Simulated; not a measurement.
Single-point calculation, with input and output: Lu2CF2

- system: Lu2CF2 (P-3m1, 15 atoms in the cell)
- method: DFT PBE, scalar-relativistic, plane waves, PAW, no spin polarisation

The structure derives from a Materials Project entry. It belongs to a series of runs on one base structure; here: all 6 sites taken by Lu. Figures and captions count atoms from 1; the log counts them from 0 in places.

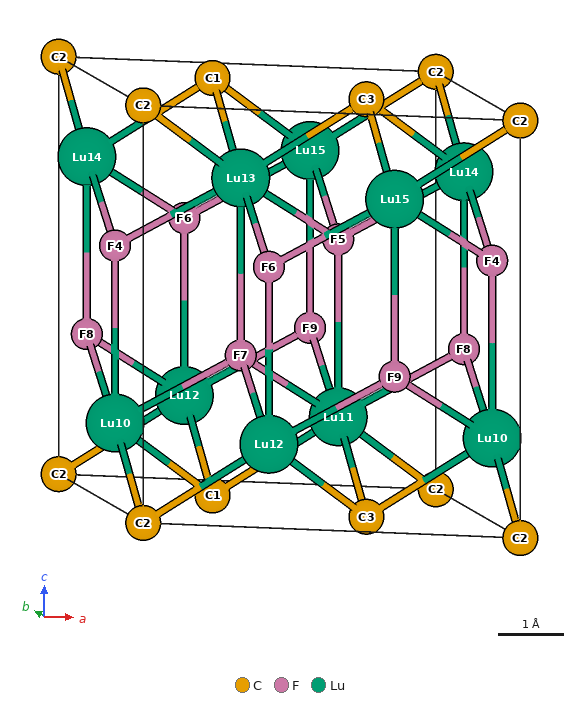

**Figure 1.** The structure (ball-and-stick view of the cell of the calculation, seen slightly off an axis; atoms are numbered from 1 in the order of the input). An atom can appear more than once, as a periodic image.

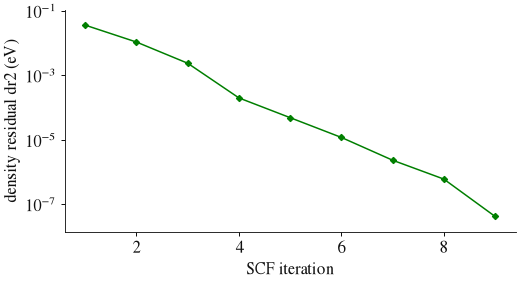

**Figure 2.** Convergence of the self-consistent field: density residual dr2 against the SCF iteration. The residual falls at every step.

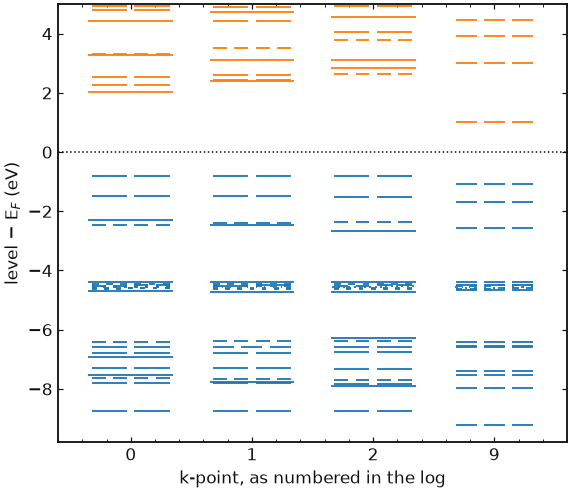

**Figure 3.** Kohn–Sham levels near the Fermi level (dotted) at the few k-points that the log prints; levels within 0.02 eV of each other stand side by side. Among these points the highest filled and lowest empty levels are 1.80 eV apart; the gap on the full mesh, 1.59 eV, has an edge at a point that isn't printed.

These pictures come from the run below.

Input:
```yaml
crystal:
  lattice:
    - [5.3229791234, -3.0732234298, 0.0]
    - [0.0, 6.1464468596, 0.0]
    - [0.0, 0.0, 6.5362182786]
  atoms:
    - { symbol: C, position: [0.3333333333, 0.6666666667, 0.0] }
    - { symbol: C, position: [0.0, 0.0, 0.0] }
    - { symbol: C, position: [0.6666666667, 0.3333333333, 0.0] }
    - { symbol: F, position: [0.0, 0.3333333333, 0.6255049831] }
    - { symbol: F, position: [0.6666666667, 0.6666666667, 0.6255049831] }
    - { symbol: F, position: [0.3333333333, 0.0, 0.6255049831] }
    - { symbol: F, position: [0.3333333333, 0.3333333333, 0.3744950169] }
    - { symbol: F, position: [0.0, 0.6666666667, 0.3744950169] }
    - { symbol: F, position: [0.6666666667, 1.0, 0.3744950169] }
    - { symbol: Lu, position: [0.0, 0.3333333333, 0.2005060155] }
    - { symbol: Lu, position: [0.6666666667, 0.6666666667, 0.2005060155] }
    - { symbol: Lu, position: [0.3333333333, 0.0, 0.2005060155] }
    - { symbol: Lu, position: [0.3333333333, 0.3333333333, 0.7994939845] }
    - { symbol: Lu, position: [0.0, 0.6666666667, 0.7994939845] }
    - { symbol: Lu, position: [0.6666666667, 1.0, 0.7994939845] }
basis:
  ecutwfc: 420
kpoints:
  mp_grid: { grid: [3, 3, 4] }
hamiltonian:
  xc: pbe
scf:
  occupations: { method: gaussian, width: 0.02 }
output:
  forces: true
  stress: true
  eigenvalues: true
```

Launched with:
```bash
dft run input.yaml --threads 8 --pin off --max-ram 14336MiB --backend cpu --events-out ev --progress --plain --runs-dir out
```

Output:
```
Engine: dft, aarch64-unknown-linux-gnu
Pseudopotentials: kind: paw
Pseudopotential: C, paw, valence charge 4, recommended cutoff 420 eV (normal), C.paw
Pseudopotential: F, paw, valence charge 7, recommended cutoff 420 eV (normal), F.paw
Pseudopotential: Lu, paw, valence charge 25, recommended cutoff 420 eV (normal), Lu.paw
Functional definition: PBE
  parameter kappa = 0.804
  parameter beta = 0.06672455060314922
  exchange = pbe_x(kappa = kappa, mu = beta*pi^2/3)
  correlation = pbe_c(beta = beta)
Crystal: 15 atoms, lattice volume = 213.848 Å³
Basis set: ecut = 420 eV, 4155 PW (Γ), exchange–correlation on 90×90×90 points (8 copies of the dense FFT grid, shifted against one another)
Bands: 123, of which v1, the nominal top of the filled ones, is band 102 counted from 1 (101 counted from 0)
Symmetry: 36 space group operations
Space group: P-3m1 (ITA 164), of the structure as read, at distance tolerance 6.0e-5 Å
k-points: 10 of 36
Non-local potential: C, projectors of the file, l = 0: 2, l = 1: 2, l = 2: 1
Non-local potential: F, projectors of the file, l = 0: 2, l = 1: 2, l = 2: 1
Non-local potential: Lu, projectors of the file, l = 0: 3, l = 1: 2, l = 2: 2, l = 3: 3
PAW form: soft (Blöchl's): semilocal exchange-correlation on the pseudo side does not see the compensation charge
PAW one-centre angular grid: C, 110 points (default); XC on 64 Gauss nodes
PAW one-centre angular grid: F, 110 points (default); XC on 64 Gauss nodes
PAW one-centre angular grid: Lu, 590 points (default); XC on 64 Gauss nodes
Initial density: superposition of atomic densities (neutral atoms: chi_scale 0, normalization atom), corrected by the library's trained network
Initial wavefunctions: pseudopotential atomic-orbital guess
Functional: x = pbe(κ = 0.804, μ = 0.2195149727645171), c = pbe(β = 0.06672455060314922)
SCF iter   1: F=—  HF=-94016.536739 eV  |F-HF|=—  |Δ(HF+E_count)|=         —  Δρ=4.44e-3  dr2=3.61e-2  ethr=1.77e-3  ⟨swp⟩=6.6  Hψ=5313  notcnv=0  defer=6
preconditioner: auto → Resta (q_TF=auto, 2.707 Å⁻¹)  ε∞=6.9  [insulator: Δε(μ)=1.598 eV  Ē_g=14.496 eV  σ=0.020 eV  W_gap=1.00  n_scr=70 (ndim 8)  ℏωp=35.2 eV  f_vac=0.083  D(μ)=0.00/eV (n_scr^D=0)  ε∞_Penn≈6.9]
SCF iter   2: F=—  HF=-94016.510527 eV  |F-HF|=—  |Δ(HF+E_count)|=   2.62e-2  Δρ=2.48e-3  dr2=1.08e-2  ethr=1.77e-5  ⟨swp⟩=3.1  Hψ=3586  notcnv=0  defer=147
SCF iter   3: F=—  HF=-94016.507241 eV  |F-HF|=—  |Δ(HF+E_count)|=   3.29e-3  Δρ=8.67e-4  dr2=2.38e-3  ethr=5.30e-6  ⟨swp⟩=2.1  Hψ=1899  notcnv=0  defer=97
automatic band count: iteration 3 solves 118 bands in place of 123: the levels show a gap, and the empty bands left out lie too high to hold charge; the band table lists the bands solved (type scf.n_extra_bands for more)
SCF iter   4: F=—  HF=-94016.506626 eV  |F-HF|=—  |Δ(HF+E_count)|=   6.16e-4  Δρ=3.23e-4  dr2=2.00e-4  ethr=1.17e-6  ⟨swp⟩=2.7  Hψ=2377  notcnv=0  defer=97
SCF iter   5: F=—  HF=-94016.506576 eV  |F-HF|=—  |Δ(HF+E_count)|=   4.96e-5  Δρ=1.31e-4  dr2=4.88e-5  ethr=9.81e-8  ⟨swp⟩=3.1  Hψ=2406  notcnv=0  defer=97
SCF iter   6: F=—  HF=-94016.506523 eV  |F-HF|=—  |Δ(HF+E_count)|=   5.25e-5  Δρ=9.07e-5  dr2=1.19e-5  ethr=2.39e-8  ⟨swp⟩=3.0  Hψ=2772  notcnv=0  defer=97
SCF iter   7: F=—  HF=-94016.506506 eV  |F-HF|=—  |Δ(HF+E_count)|=   1.70e-5  Δρ=4.35e-5  dr2=2.34e-6  ethr=5.82e-9  ⟨swp⟩=3.0  Hψ=3025  notcnv=0  defer=97
SCF iter   8: F=—  HF=-94016.506509 eV  |F-HF|=—  |Δ(HF+E_count)|=   2.66e-6  Δρ=1.54e-5  dr2=6.08e-7  ethr=1.15e-9  ⟨swp⟩=2.3  Hψ=2065  notcnv=0  defer=97
SCF iter   9: F=-94016.506510 eV  HF=-94016.506509 eV  |F-HF|=9.55e-8  |Δ(HF+E_count)|=   3.45e-7  Δρ=4.11e-6  dr2=4.23e-8  ethr=4.90e-11  ⟨swp⟩=14.1  Hψ=8448  notcnv=0
SCF 1 converged in 9 iterations: F = -94016.506510 eV  dr2 = 4.23e-8
  greatest PAW one-centre occupation: 0.998 electrons in one spin orbital (limit 2), on the Lu atom at site 14 (counted from 0), in its partial waves of l = 0
SCF converged after 9 iterations
Free energy (F): -94016.506510 eV
Harris-Foulkes:  -94016.506509 eV  (|F-HF|=9.55e-8)
Internal energy: -94016.506510 eV  (E = F + TS)
E sigma→0 (E₀):  -94016.506510 eV
Fermi energy:    14.006925 eV
--- Per-component energies (eV) ---
  E_band       = 200.590331
  E_kinetic    = 4022.153691
  E_local      = -43020.157784  (includes V_loc(G=0)·N_el)
  E_nonlocal   = 3976.779185
  E_hartree    = 17935.674468
  E_xc         = -1940.653757
  E_vxc        = -2353.459866  (∫ρ·V_xc dr)
  E_paw        = -45743.197803  (= ΣΔE_a)
  E_vpaw       = 1703.920965  (= ΣTr[D̂ρ^β])
  E_aug_tail   = 0.012744  (compensation charges beyond the density's cutoff)
  E_ewald      = -29247.117253
  E_smearing   = -0.000000  (= −TS)
  E_closure    = 0.000000  (closes the sum)
  Σ components = -94016.506510   (vs F -94016.506510, Δ=0.00e0)
--- Forces (eV/Å), atoms counted from 1 ---
  atom   1  C      0.00000000     0.00000000     0.00000000
  atom   2  C      0.00000000     0.00000000     0.00000000
  atom   3  C     -0.00000000     0.00000000     0.00000000
  atom   4  F      0.00000000     0.00000000     0.00486577
  atom   5  F      0.00000000     0.00000000     0.00486577
  atom   6  F     -0.00000000     0.00000000     0.00486577
  atom   7  F      0.00000000    -0.00000000    -0.00486577
  atom   8  F      0.00000000    -0.00000000    -0.00486577
  atom   9  F     -0.00000000    -0.00000000    -0.00486577
  atom  10  Lu    -0.00000000    -0.00000000    -0.00092596
  atom  11  Lu    -0.00000000    -0.00000000    -0.00092596
  atom  12  Lu     0.00000000    -0.00000000    -0.00092596
  atom  13  Lu     0.00000000     0.00000000     0.00092596
  atom  14  Lu     0.00000000     0.00000000     0.00092596
  atom  15  Lu     0.00000000     0.00000000     0.00092596
  max |Σ_I F_I| component: 1.73e-18 eV/Å
--- Stress (GPa, compression-positive) ---
       -0.101966       0.000000       0.000000
       -0.000000      -0.101966       0.000000
        0.000000       0.000000       0.066928
  P = ⅓ Tr σ = -0.0457 GPa (-0.457 kbar)
--- Band table (eV; the first three rows and the last of 10) ---
  k-point 0: bands = ["-41.8751", "-41.8495", "-41.8447", "-41.8447", "-41.8447", "-41.8447", "-13.2777", "-13.1623", "-13.1623", "-13.1623", "-13.1623", "-12.7768", "-12.7768", "-12.7174", "-12.6357", "-12.6357", "-12.6357", "-12.6357", "-12.6198", "-12.6198", "-12.4742", "-12.4742", "-12.4189", "-12.4189", "-11.1545", "-10.8390", "-10.7382", "-10.7382", "-10.7382", "-10.7382", "4.1648", "5.2458", "5.2458", "6.2121", "6.2121", "6.3869", "6.3869", "6.3869", "6.3869", "6.4679", "6.7148", "6.7148", "7.0811", "7.2158", "7.2158", "7.4301", "7.4301", "7.5915", "7.5915", "7.5915", "7.5915", "9.3052", "9.3860", "9.3928", "9.3928", "9.3996", "9.3996", "9.3996", "9.3996", "9.4090", "9.4090", "9.4149", "9.4166", "9.4166", "9.4194", "9.4194", "9.4462", "9.4462", "9.4462", "9.4462", "9.4547", "9.4547", "9.4547", "9.4547", "9.4676", "9.4676", "9.4751", "9.4751", "9.4751", "9.4751", "9.4753", "9.4753", "9.4876", "9.4876", "9.5002", "9.5039", "9.5388", "9.5388", "9.5388", "9.5388", "9.5463", "9.5463", "9.6052", "11.5520", "11.5520", "11.5520", "11.5520", "11.7187", "12.5325", "12.5325", "13.2097", "13.2097", "16.0356", "16.2772", "16.2772", "16.5461", "16.5461", "17.2775", "17.3050", "17.3050", "17.3050", "17.3050", "18.4206", "18.8038", "18.8038", "18.9519", "18.9519", "19.3548"]
  k-point 1: bands = ["-41.8748", "-41.8498", "-41.8447", "-41.8447", "-41.8447", "-41.8447", "-13.2102", "-13.1846", "-13.1846", "-13.1846", "-13.1846", "-12.8188", "-12.7739", "-12.7739", "-12.6229", "-12.6229", "-12.6046", "-12.6046", "-12.6046", "-12.6046", "-12.4728", "-12.4728", "-12.4203", "-12.4203", "-11.0916", "-10.8645", "-10.7471", "-10.7471", "-10.7471", "-10.7471", "4.1292", "5.2611", "5.2611", "6.1983", "6.1983", "6.2315", "6.3510", "6.3510", "6.3510", "6.3510", "6.6982", "6.6982", "7.2333", "7.2333", "7.4285", "7.4285", "7.4387", "7.6091", "7.6091", "7.6091", "7.6091", "9.2955", "9.3786", "9.3912", "9.3912", "9.3937", "9.3937", "9.3937", "9.3937", "9.4091", "9.4091", "9.4194", "9.4194", "9.4209", "9.4209", "9.4226", "9.4467", "9.4467", "9.4467", "9.4467", "9.4575", "9.4575", "9.4575", "9.4575", "9.4639", "9.4639", "9.4700", "9.4700", "9.4713", "9.4713", "9.4713", "9.4713", "9.4927", "9.4927", "9.5002", "9.5038", "9.5394", "9.5394", "9.5394", "9.5394", "9.5510", "9.5510", "9.6101", "11.5379", "11.6055", "11.6055", "11.6055", "11.6055", "12.5118", "12.5118", "13.2037", "13.2037", "16.4075", "16.4344", "16.4344", "16.5952", "16.5952", "17.1309", "17.5193", "17.5193", "17.5193", "17.5193", "18.4460", "18.4460", "18.7300", "18.9069", "18.9069", "19.2815"]
  k-point 2: bands = ["-41.8745", "-41.8501", "-41.8447", "-41.8447", "-41.8447", "-41.8447", "-13.2048", "-13.2048", "-13.2048", "-13.2048", "-13.0464", "-13.0142", "-12.7708", "-12.7708", "-12.6260", "-12.6260", "-12.5754", "-12.5754", "-12.5754", "-12.5754", "-12.4714", "-12.4714", "-12.4217", "-12.4217", "-11.0066", "-10.9143", "-10.7562", "-10.7562", "-10.7562", "-10.7562", "4.0937", "5.2769", "5.2769", "6.0916", "6.1840", "6.1840", "6.3167", "6.3167", "6.3167", "6.3167", "6.6830", "6.6830", "7.2502", "7.2502", "7.4268", "7.4268", "7.6256", "7.6256", "7.6256", "7.6256", "7.7111", "9.2828", "9.3737", "9.3883", "9.3883", "9.3883", "9.3883", "9.3908", "9.3908", "9.4093", "9.4093", "9.4194", "9.4194", "9.4230", "9.4230", "9.4271", "9.4471", "9.4471", "9.4471", "9.4471", "9.4613", "9.4613", "9.4619", "9.4619", "9.4619", "9.4619", "9.4659", "9.4659", "9.4659", "9.4659", "9.4671", "9.4671", "9.4968", "9.4968", "9.5002", "9.5038", "9.5397", "9.5397", "9.5397", "9.5397", "9.5547", "9.5547", "9.6170", "11.3564", "11.6589", "11.6589", "11.6589", "11.6589", "12.4917", "12.4917", "13.1985", "13.1985", "16.6386", "16.6386", "16.6411", "16.6411", "16.8386", "17.1249", "17.8080", "17.8080", "17.8080", "17.8080", "18.0779", "18.0779", "18.5733", "18.9339", "18.9339", "19.1391"]
  k-point 9: bands = ["-41.8578", "-41.8578", "-41.8578", "-41.8433", "-41.8433", "-41.8433", "-13.2152", "-13.2152", "-13.2152", "-13.0564", "-13.0564", "-13.0564", "-12.7998", "-12.7998", "-12.7998", "-12.5587", "-12.5587", "-12.5587", "-12.5037", "-12.5037", "-12.5037", "-12.4614", "-12.4614", "-12.4614", "-10.8785", "-10.8785", "-10.8785", "-10.7605", "-10.7605", "-10.7605", "4.7973", "4.7973", "4.7973", "6.0535", "6.0535", "6.0535", "6.4747", "6.4747", "6.4747", "6.6207", "6.6207", "6.6207", "7.4056", "7.4056", "7.4056", "7.4532", "7.4532", "7.4532", "7.5750", "7.5750", "7.5750", "9.3555", "9.3555", "9.3555", "9.3956", "9.3956", "9.3956", "9.4084", "9.4084", "9.4084", "9.4181", "9.4181", "9.4181", "9.4198", "9.4198", "9.4198", "9.4329", "9.4329", "9.4329", "9.4520", "9.4520", "9.4520", "9.4634", "9.4634", "9.4634", "9.4700", "9.4700", "9.4700", "9.4701", "9.4701", "9.4701", "9.4870", "9.4870", "9.4870", "9.5069", "9.5069", "9.5069", "9.5286", "9.5286", "9.5286", "9.6011", "9.6011", "9.6011", "11.4577", "11.4577", "11.4577", "12.3078", "12.3078", "12.3078", "12.9398", "12.9398", "12.9398", "15.0140", "15.0140", "15.0140", "17.0094", "17.0094", "17.0094", "17.9257", "17.9257", "17.9257", "18.4830", "18.4830", "18.4830", "19.1165", "19.1165", "19.1165", "19.5512"]
```

Summary:

| quantity | value |
| --- | --- |
| outcome | converged |
| space group (tolerance 0.01 Å) | P-3m1 (164) |
| electrons treated | 204 |
| free energy | −94016.5065 eV |
| Fermi energy | 14.007 eV |
| gap on the k-point mesh | 1.59 eV |
| pressure | −0.05 GPa |
| largest force (length of the vector) | 0.005 eV/Å |
| hardware | 8 threads of Arm Neoverse V1, 24 GiB of memory available, shared host |
| wall time | 3.1 s (CPU time 23 s) |
| peak memory | 1.3 GiB |
